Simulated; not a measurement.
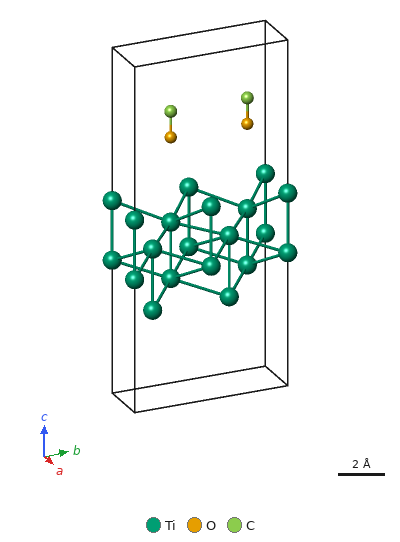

**Figure 1.** The input geometry (ball-and-stick view of the 1 × 2 repeat of the cell, with the vacuum cut short, seen slightly off an axis).

**Ti6CO: single-point calculation**

System: Ti6CO (slab, 8 atoms in the cell).
Method: DFT PBE+D3(BJ), scalar-relativistic, plane waves, PAW, PAW set soft_1, no spin polarisation.

The structure derives from an entry of the Crystallography Open Database. Figures and captions count atoms from 1; the log counts them from 0 in places.

### The input
```yaml
crystal:
  lattice:
    - [4.518955723, 0.0, 0.0]
    - [-2.2594778615, 3.9135304547, 0.0]
    - [0.0, 0.0, 23.2376940509]
  atoms:
    - { symbol: Ti, position: [0.6666666667, 0.3333333333, 0.1721341193] }
    - { symbol: Ti, position: [0.3333333333, 0.6666666667, 0.211829451] }
    - { symbol: Ti, position: [0.0, 0.0, 0.2515247828] }
    - { symbol: Ti, position: [0.6666666667, 0.3333333333, 0.2890012071] }
    - { symbol: Ti, position: [0.3333333333, 0.6666666667, 0.3194298608] }
    - { symbol: Ti, position: [0.0, 0.0, 0.3652554351] }
    - { symbol: O, position: [0.3333333333, 0.6666666667, 0.4814459656] }
    - { symbol: C, position: [0.3333333333, 0.6666666667, 0.5309345249] }
basis:
  ecutwfc: 420
kpoints:
  mp_grid: { grid: [6, 6, 1] }
hamiltonian:
  xc: pbe
  pseudopotentials: { kind: paw, paw: { folder: soft_1 } }
  dispersion: d3bj
scf:
  occupations: { method: gaussian, width: 0.1 }
output:
  forces: true
  eigenvalues: true
  write_density: true
  write_potential: true
  elf: true
  volumetric_format: npy
efield:
  axis: 3
  dipole_correction: true
  ramp_width: 0.04
```

Machine: 1 thread of AMD EPYC (Zen 3), 32 GiB of memory available, shared host.

Run as:
```bash
dft run input.yaml --threads 1 --pin off --max-ram 3072MiB --backend cpu --events-out ev --progress --plain --runs-dir out
```

### The program's output
```
Engine: dft, x86_64-unknown-linux-gnu
Pseudopotentials: kind: paw
Pseudopotential: Ti, paw, valence charge 12, recommended cutoff 420 eV (normal), [file]
Pseudopotential: O, paw, valence charge 6, recommended cutoff 420 eV (normal), [file]
Pseudopotential: C, paw, valence charge 4, recommended cutoff 420 eV (normal), [file]
Functional definition: PBE
  parameter kappa = 0.804
  parameter beta = 0.06672455060314922
  exchange = pbe_x(kappa = kappa, mu = beta*pi^2/3)
  correlation = pbe_c(beta = beta)
Crystal: 8 atoms, lattice volume = 410.960 Å³
Basis set: ecut = 420 eV, 8003 PW (Γ), exchange–correlation on 64×64×320 points (8 copies of the dense FFT grid, shifted against one another)
Bands: 50, of which v1, the nominal top of the filled ones, is band 41 counted from 1 (40 counted from 0)
Symmetry: 6 space group operations
Space group: P3m1 (ITA 156), of the structure as read, at distance tolerance 7.4e-5 Å
k-points: 7 of 36 (time reversal used)
Non-local potential: Ti, projectors of the file, l = 0: 3, l = 1: 2, l = 2: 3, l = 3: 1
Non-local potential: O, projectors of the file, l = 0: 2, l = 1: 2, l = 2: 1
Non-local potential: C, projectors of the file, l = 0: 2, l = 1: 2, l = 2: 1
PAW form: soft (Blöchl's): semilocal exchange-correlation on the pseudo side does not see the compensation charge
PAW one-centre angular grid: Ti, 590 points (default); XC on 64 Gauss nodes
PAW one-centre angular grid: O, 110 points (default); XC on 64 Gauss nodes
PAW one-centre angular grid: C, 110 points (default); XC on 64 Gauss nodes
Initial wavefunctions: pseudopotential atomic-orbital guess
Functional: x = pbe(κ = 0.804, μ = 0.2195149727645171), c = pbe(β = 0.06672455060314922)
SCF iter   1: F=—  HF=-15822.864506 eV  |F-HF|=—  |Δ(HF+E_count)|=         —  Δρ=7.05e-2  dr2=1.07e2  ethr=3.10e-3  p=0.000 e·Å  D=1.27e-7 V/Å  ΔV_dip=-0.00 eV  dr2_dipole=2.90e-2  V_vac-E_F(+/−)=8.31/8.31 eV  ⟨swp⟩=8.6  Hψ=1674  notcnv=0
efield: sawtooth ramp at fractional position 0.8315 (placed from the atoms, in the widest stretch of the axis that holds none; the zero of the levels goes with the place), width 0.0400; the density the first Hamiltonian is built on has a dipole p = 0.000 e·Å; the dipole correction subtracts the counter field D = 1.27e-7 V/Å, which shifts the + side's vacuum level by -0.00 eV against the − side's; the planar-averaged density in the ramp window peaks in size at 2.0e-6 e/Å³
preconditioner: auto → LDOS  [metal: Δε(μ)=0.057 eV  Ē_g=3.934 eV  σ=0.100 eV  W_gap=0.31  n_scr=68 (ndim 8)  ℏωp=10.4 eV  f_vac=0.552  D(μ)=13.81/eV (n_scr^D=96)  β→1.0]
SCF iter   2: F=—  HF=-15823.135967 eV  |F-HF|=—  |Δ(HF+E_count)|=   2.71e-1  Δρ=9.04e-2  dr2=4.94e2  ethr=3.10e-3  p=0.213 e·Å  D=9.40e-2 V/Å  ΔV_dip=-2.18 eV  dr2_dipole=1.82e2  V_vac-E_F(+/−)=0.15/2.33 eV  ⟨swp⟩=13.6  Hψ=2930  notcnv=0  defer=18  recentre
SCF iter   3: F=—  HF=-15814.519165 eV  |F-HF|=—  |Δ(HF+E_count)|=    8.62e0  Δρ=4.36e-2  dr2=3.71e1  ethr=3.10e-3  p=0.027 e·Å  D=1.19e-2 V/Å  ΔV_dip=-0.28 eV  dr2_dipole=6.68e-2  V_vac-E_F(+/−)=6.19/6.46 eV  ⟨swp⟩=8.4  Hψ=1848  notcnv=0  defer=6
SCF iter   4: F=—  HF=-15818.419329 eV  |F-HF|=—  |Δ(HF+E_count)|=    3.90e0  Δρ=6.91e-2  dr2=1.35e2  ethr=3.10e-3  p=-0.928 e·Å  D=-4.09e-1 V/Å  ΔV_dip=9.50 eV  dr2_dipole=7.17e1  V_vac-E_F(+/−)=12.48/2.98 eV  ⟨swp⟩=6.9  Hψ=912  notcnv=0  defer=16  recentre
SCF iter   5: F=—  HF=-15812.662140 eV  |F-HF|=—  |Δ(HF+E_count)|=    5.76e0  Δρ=2.31e-2  dr2=6.38e0  ethr=3.10e-3  p=-0.407 e·Å  D=-1.79e-1 V/Å  ΔV_dip=4.16 eV  dr2_dipole=5.48e-1  V_vac-E_F(+/−)=8.42/4.26 eV  ⟨swp⟩=4.1  Hψ=776  notcnv=0  defer=9
SCF iter   6: F=—  HF=-15812.308706 eV  |F-HF|=—  |Δ(HF+E_count)|=   3.53e-1  Δρ=1.26e-2  dr2=3.53e0  ethr=3.10e-3  p=-0.467 e·Å  D=-2.05e-1 V/Å  ΔV_dip=4.77 eV  dr2_dipole=6.65e-1  V_vac-E_F(+/−)=8.71/3.95 eV  ⟨swp⟩=2.3  Hψ=489  notcnv=0  defer=9
SCF iter   7: F=—  HF=-15812.119350 eV  |F-HF|=—  |Δ(HF+E_count)|=   1.89e-1  Δρ=6.24e-3  dr2=1.09e0  ethr=3.10e-3  p=-0.453 e·Å  D=-2.00e-1 V/Å  ΔV_dip=4.64 eV  dr2_dipole=6.18e-1  V_vac-E_F(+/−)=8.05/3.42 eV  ⟨swp⟩=2.3  Hψ=394  notcnv=0  defer=9
SCF iter   8: F=—  HF=-15811.955375 eV  |F-HF|=—  |Δ(HF+E_count)|=   1.64e-1  Δρ=4.26e-3  dr2=5.71e-1  ethr=1.33e-3  p=-0.273 e·Å  D=-1.20e-1 V/Å  ΔV_dip=2.80 eV  dr2_dipole=1.28e-1  V_vac-E_F(+/−)=6.26/3.46 eV  ⟨swp⟩=4.1  Hψ=611  notcnv=0  defer=11
SCF iter   9: F=—  HF=-15811.827410 eV  |F-HF|=—  |Δ(HF+E_count)|=   1.28e-1  Δρ=2.34e-3  dr2=2.18e-1  ethr=6.96e-4  p=-0.191 e·Å  D=-8.41e-2 V/Å  ΔV_dip=1.95 eV  dr2_dipole=1.08e-1  V_vac-E_F(+/−)=5.39/3.43 eV  ⟨swp⟩=2.4  Hψ=533  notcnv=0  defer=9
SCF iter  10: F=—  HF=-15811.732668 eV  |F-HF|=—  |Δ(HF+E_count)|=   9.47e-2  Δρ=2.12e-3  dr2=4.95e-2  ethr=2.66e-4  p=-0.003 e·Å  D=-1.33e-3 V/Å  ΔV_dip=0.03 eV  dr2_dipole=1.68e-3  V_vac-E_F(+/−)=3.48/3.44 eV  ⟨swp⟩=5.0  Hψ=660  notcnv=0  defer=10
SCF iter  11: F=—  HF=-15811.727569 eV  |F-HF|=—  |Δ(HF+E_count)|=   5.10e-3  Δρ=5.92e-4  dr2=2.48e-3  ethr=6.04e-5  p=0.008 e·Å  D=3.41e-3 V/Å  ΔV_dip=-0.08 eV  dr2_dipole=2.65e-4  V_vac-E_F(+/−)=3.41/3.49 eV  ⟨swp⟩=2.3  Hψ=554  notcnv=0  defer=9
SCF iter  12: F=—  HF=-15811.727409 eV  |F-HF|=—  |Δ(HF+E_count)|=   1.59e-4  Δρ=1.88e-4  dr2=2.91e-4  ethr=3.02e-6  p=0.002 e·Å  D=7.61e-4 V/Å  ΔV_dip=-0.02 eV  dr2_dipole=5.29e-6  V_vac-E_F(+/−)=3.45/3.47 eV  ⟨swp⟩=2.3  Hψ=502  notcnv=0  defer=9
SCF iter  13: F=—  HF=-15811.727424 eV  |F-HF|=—  |Δ(HF+E_count)|=   1.46e-5  Δρ=7.39e-5  dr2=6.63e-5  ethr=3.55e-7  p=-0.000 e·Å  D=-2.89e-5 V/Å  ΔV_dip=0.00 eV  dr2_dipole=6.31e-6  V_vac-E_F(+/−)=3.46/3.46 eV  ⟨swp⟩=2.3  Hψ=557  notcnv=0  defer=9
SCF iter  14: F=—  HF=-15811.727625 eV  |F-HF|=—  |Δ(HF+E_count)|=   2.02e-4  Δρ=2.95e-5  dr2=5.73e-6  ethr=8.09e-8  p=0.000 e·Å  D=2.16e-4 V/Å  ΔV_dip=-0.01 eV  dr2_dipole=1.31e-8  V_vac-E_F(+/−)=3.46/3.46 eV  ⟨swp⟩=2.0  Hψ=425  notcnv=0  defer=9
SCF iter  15: F=—  HF=-15811.727626 eV  |F-HF|=—  |Δ(HF+E_count)|=   6.60e-7  Δρ=1.26e-5  dr2=1.64e-6  ethr=6.99e-9  p=0.000 e·Å  D=1.10e-4 V/Å  ΔV_dip=-0.00 eV  dr2_dipole=3.65e-7  V_vac-E_F(+/−)=3.46/3.46 eV  ⟨swp⟩=2.6  Hψ=476  notcnv=0  defer=9
SCF iter  16: F=—  HF=-15811.727626 eV  |F-HF|=—  |Δ(HF+E_count)|=   3.70e-7  Δρ=6.19e-6  dr2=3.14e-7  ethr=2.00e-9  p=0.000 e·Å  D=1.60e-4 V/Å  ΔV_dip=-0.00 eV  dr2_dipole=2.55e-9  V_vac-E_F(+/−)=3.46/3.46 eV  ⟨swp⟩=2.0  Hψ=439  notcnv=0  defer=9
SCF iter  17: F=-15811.727626 eV  HF=-15811.727626 eV  |F-HF|=3.13e-8  |Δ(HF+E_count)|=   6.77e-8  Δρ=2.79e-6  dr2=4.05e-8  ethr=1.22e-10  p=0.000 e·Å  D=1.39e-4 V/Å  ΔV_dip=-0.00 eV  dr2_dipole=2.87e-9  V_vac-E_F(+/−)=3.46/3.46 eV  ⟨swp⟩=27.3  Hψ=3108  notcnv=0
SCF 1 converged in 17 iterations: F = -15811.727626 eV  dr2 = 4.05e-8
  greatest PAW one-centre occupation: 0.999 electrons in one spin orbital (limit 2), on the Ti atom at site 2 (counted from 0), in its partial waves of l = 0
```

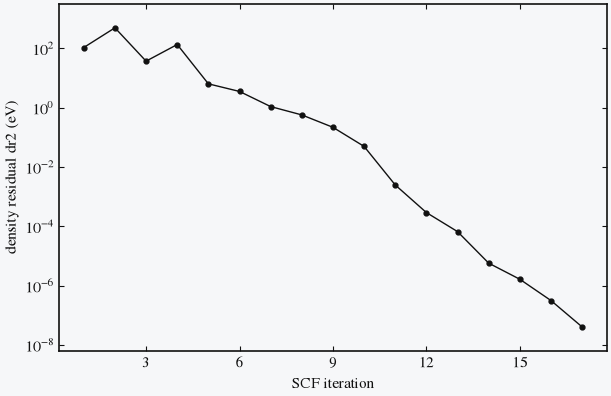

**Figure 2.** Convergence of the self-consistent field: density residual dr2 against the SCF iteration. The residual falls unevenly and jumps up by a factor of two or more 2 times on the way down.

```
WARN: The output density's exchange-correlation potential varies sharply where the density is thin. Do not read a vacuum level from v_tot or v_xc, or from such a field of the output density. On a cell that repeats whose density bears no net charge and no dipole along the vacuum's axis use v_es (v_loc + v_h of the components); under efield.dipole_correction with no amplitude use v_es + v_field, which holds any external_charges[].barrier, or the levels of the report's work_function block, which leave it out; under a non-zero efield.amplitude the vacuum is tilted and has no level; on a cell that repeats and bears such a dipole with no correction it is tilted too, and efield.dipole_correction with no amplitude gives each side of its ramp a level where efield: is served; in a cell that repeats whose density bears a net charge (total_charge, or a fill off its count) it is curved and has none; of a slab under crystal.periodic whose density bears no net charge use v_es, which has a level on each side, short of where the two are joined; of another it falls or rises all the way out and has none; of a slab beside external_charges read slab_vacuum_level instead, which it has where they leave it neutral. The grid or the basis barely resolves most such structure, and the values can differ between equally converged runs; as a rule a tighter scf.convergence.dr2_threshold does not remove it. Where the density itself ripples (under the LDA too) a higher basis.ecutwfc lessens it. The files hold the spikes' plane waves up to the density's cutoff. Files: v_tot_of_output_density and the like, and their columns of v_z.tsv (output.write_potential); v_xc_of_output_density and the like, and their columns of v_comp_z.tsv (output.write_potential_components). Measured: with its Gaussian average of σ = 0.25 Å subtracted twice, the exchange-correlation potential is over 0.1 eV at 568 of the grid points where the equally averaged density (valence and model cores) is under 1e-3 e/Å³, and 1.23 eV at the most among them, at an averaged density of 9.3e-4 e/Å³. The input density's (outcome.potential() and, of a run that writes arrays, v_tot and v_xc) is over 0.1 eV, so measured, at 619 points of its own thin density, 1.23 eV at the most. See output.write_potential in the manual, Limitations
SCF converged after 17 iterations
Free energy (F): -15811.727626 eV
Harris-Foulkes:  -15811.727626 eV  (|F-HF|=3.13e-8)
Internal energy: -15811.664096 eV  (E = F + TS)
E sigma→0 (E₀):  -15811.695861 eV
Entropy (-TS):   -0.063531 eV (-7.941 meV/atom)
Fermi energy:    1.405812 eV
Dipole field:    D = 0.000189 V/Å  (p = 0.000430 e·Å, saw-weighted, corrected)
Work function:   Φ+ = 3.4567 eV   Φ− = 3.4611 eV
Levels:          The Fermi level and band energies are counted from a zero that moves with the ramp; work functions are not
--- Per-component energies (eV) ---
  E_band       = -1892.987137
  E_kinetic    = 1934.927343
  E_local      = -67569.238216  (includes V_loc(G=0)·N_el)
  E_nonlocal   = 447.801380
  E_hartree    = 32702.066323
  E_xc         = -807.012524
  E_vxc        = -1010.160108  (∫ρ·V_xc dr)
  E_paw        = -6518.992618  (= ΣΔE_a)
  E_vpaw       = -1100.457385  (= ΣTr[D̂ρ^β])
  E_aug_tail   = 0.000313  (compensation charges beyond the density's cutoff)
  E_efield     = 0.000000  (sawtooth field / dipole correction)
  E_vefield    = 0.019827  (∫n·V_field dr)
  E_ewald      = 24001.178301
  E_disp       = -2.394398  (pairwise vdW)
  E_smearing   = -0.063531  (= −TS)
  E_closure    = -0.000000  (closes the sum)
  Σ components = -15811.727626   (vs F -15811.727626, Δ=0.00e0)
--- Forces (eV/Å), atoms counted from 1 ---
  atom   1  Ti     0.00000000     0.00000000     0.02551987
  atom   2  Ti     0.00000000    -0.00000000     0.47655572
  atom   3  Ti    -0.00000000     0.00000000    -0.41946890
  atom   4  Ti     0.00000000    -0.00000000     0.01765179
  atom   5  Ti    -0.00000000    -0.00000000    -0.04092610
  atom   6  Ti    -0.00000000    -0.00000000    -0.19127801
  atom   7  O      0.00000000     0.00000000     1.38517864
  atom   8  C     -0.00000000     0.00000000    -1.25341650
  max |Σ_I F_I| component: 1.83e-4 eV/Å
--- Band table (eV; the first three rows and the last of 7) ---
  k-point 0: bands = ["-55.5576", "-55.5434", "-54.9513", "-54.8179", "-54.7344", "-54.6387", "-31.9298", "-31.8998", "-31.8502", "-31.8502", "-31.8261", "-31.8261", "-31.3924", "-31.3924", "-31.3491", "-31.2468", "-31.2468", "-31.0947", "-31.0785", "-30.9223", "-30.9223", "-30.8020", "-30.8020", "-30.7048", "-24.6627", "-9.7907", "-7.2459", "-7.2459", "-4.8074", "-3.7074", "-1.7649", "-0.4766", "-0.4766", "0.1604", "0.4731", "0.4731", "0.6656", "0.9810", "0.9810", "1.1917", "1.1917", "1.3027", "1.4435", "1.4435", "1.9815", "2.0991", "2.2500", "2.2500", "2.4754", "2.4754"]
  k-point 1: bands = ["-55.5567", "-55.5428", "-54.9399", "-54.8214", "-54.7404", "-54.6424", "-31.9337", "-31.9053", "-31.8575", "-31.8500", "-31.8316", "-31.8275", "-31.4272", "-31.4240", "-31.3354", "-31.2014", "-31.1895", "-31.1055", "-31.0729", "-30.9189", "-30.9092", "-30.8427", "-30.8023", "-30.7023", "-24.6617", "-9.7845", "-7.2835", "-7.2541", "-4.7576", "-3.3925", "-1.5476", "-0.4161", "-0.3049", "0.0188", "0.1972", "0.5360", "0.5724", "0.9035", "1.0263", "1.2057", "1.3068", "1.3468", "1.5704", "1.6565", "2.0188", "2.1643", "2.2070", "2.2733", "2.4394", "2.5937"]
  k-point 2: bands = ["-55.5551", "-55.5415", "-54.9110", "-54.8332", "-54.7539", "-54.6498", "-31.9429", "-31.9159", "-31.8735", "-31.8463", "-31.8417", "-31.8270", "-31.4682", "-31.4548", "-31.2754", "-31.1735", "-31.1398", "-31.1325", "-31.0049", "-30.9654", "-30.9099", "-30.8667", "-30.8044", "-30.6959", "-24.6595", "-9.7720", "-7.3542", "-7.2699", "-4.6608", "-2.5231", "-1.0170", "-0.4545", "-0.3427", "-0.0521", "0.1538", "0.5005", "0.6645", "0.7324", "1.0442", "1.2346", "1.3152", "1.5049", "1.7567", "1.8628", "1.9598", "2.1619", "2.2219", "2.2371", "2.3660", "2.6513"]
  k-point 6: bands = ["-55.5539", "-55.5406", "-54.8750", "-54.8512", "-54.7696", "-54.6549", "-31.9500", "-31.9283", "-31.8736", "-31.8468", "-31.8390", "-31.8184", "-31.5170", "-31.4009", "-31.3205", "-31.1886", "-31.1528", "-31.1181", "-30.9596", "-30.9379", "-30.8990", "-30.8523", "-30.8501", "-30.6869", "-24.6579", "-9.7626", "-7.3455", "-7.3421", "-4.5891", "-1.0764", "-1.0233", "-0.8916", "-0.1897", "-0.1090", "0.0984", "0.6709", "0.6963", "1.0817", "1.4060", "1.4102", "1.5472", "1.5983", "1.6173", "1.7520", "1.8068", "1.9926", "2.0145", "2.0472", "2.1048", "2.7146"]
```

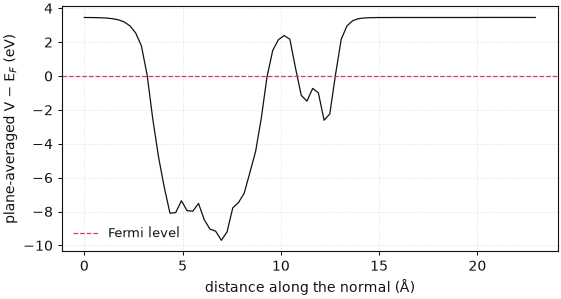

**Figure 3.** Plane average of the electrostatic potential energy of an electron across the cell, from the Fermi level. The vacuum level lies 3.46 eV above the Fermi level.

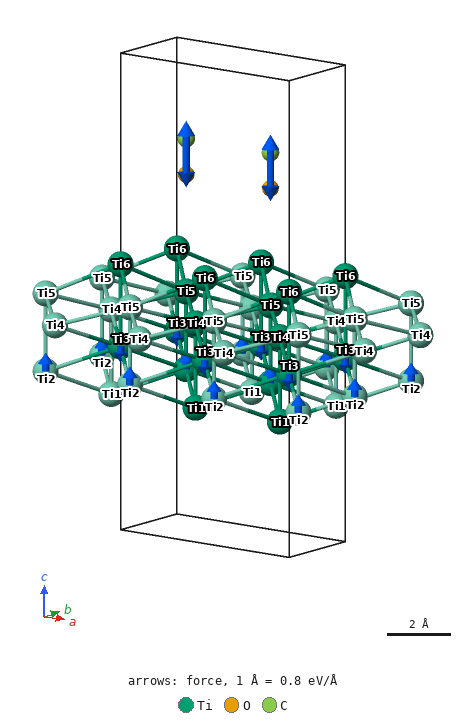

**Figure 4.** Forces on the atoms as blue arrows (ball-and-stick view of the 2 × 1 repeat of the cell, with the vacuum cut short, seen slightly off an axis; neighbours outside the cell are drawn fainter; atoms are numbered from 1 in the order of the input); the smallest are left out. The largest act on O7 (1.39 eV/Å); C8 (1.25 eV/Å); Ti2 (0.48 eV/Å); Ti3 (0.42 eV/Å). The geometry is not a stationary point of this energy.

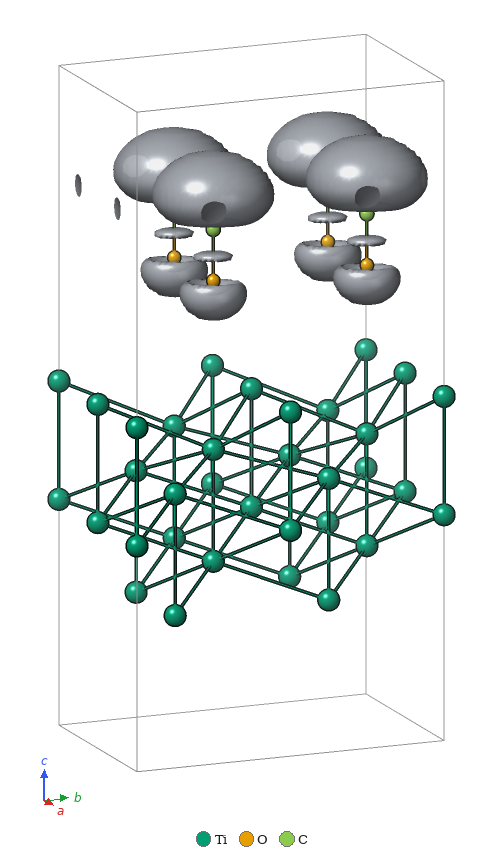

**Figure 5.** Isosurface of the ELF at 0.8 (grey), seen slightly off an axis. Core shells and regions of very low density are left out. Sticks mark near contacts. Counts are for one cell; the picture repeats the cell along the surface.  Values along the shortest contacts: C–O (1.15 Å): the ELF peaks at about 0.85 between the atoms (inside overlapping PAW spheres, so only a guide); a double or triple bond. Ti–Ti (2.50 Å): the ELF is about 0.15 at the midpoint (no localised pair between them). Core electrons are frozen (PAW), so the fields are smoothed inside the atomic spheres.

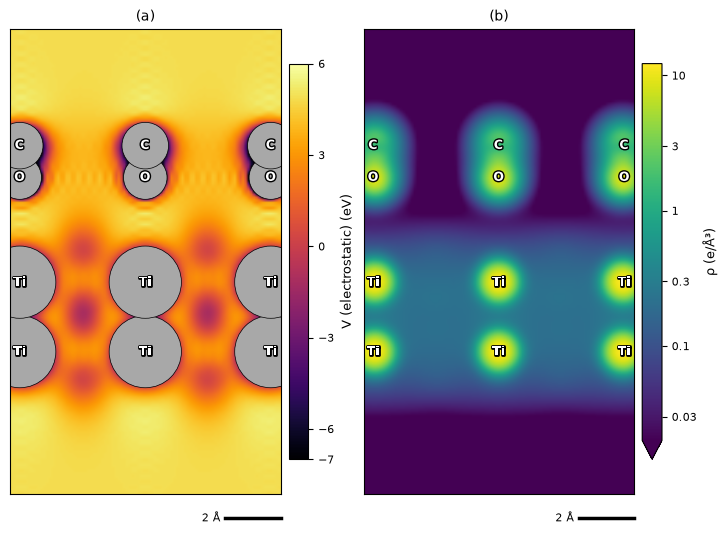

**Figure 6.** (a) electrostatic potential (local pseudopotential plus Hartree) felt by an electron; (b) valence charge density (pseudo) on the (100) plane of the calculation cell, a cut from vacuum to vacuum. Grey discs, where drawn, cover atomic cores. C–O (1.15 Å): the density is about 3.9 e/Å³ at the midpoint. Ti–Ti (2.50 Å): ρ at the midpoint is about 0.31 e/Å³. The density dies away to nearly zero in the vacuum.

### Key numbers

```json
{"quantity": "outcome", "value": "converged"}
{"quantity": "electrons treated", "value": "82"}
{"quantity": "free energy", "value": "−15811.7276 eV"}
{"quantity": "work function, top face", "value": "3.46 eV"}
{"quantity": "work function, bottom face", "value": "3.46 eV"}
{"quantity": "Fermi energy", "value": "1.406 eV"}
{"quantity": "gap on the k-point mesh", "value": "none (metallic)"}
{"quantity": "work function (upper face)", "value": "3.46 eV"}
{"quantity": "largest force (length of the vector)", "value": "1.385 eV/Å"}
{"quantity": "wall time", "value": "52 s"}
{"quantity": "peak memory", "value": "0.6 GiB"}
```

### Remarks

Warnings of the run: the exchange-correlation potential is rough where the density is thin.
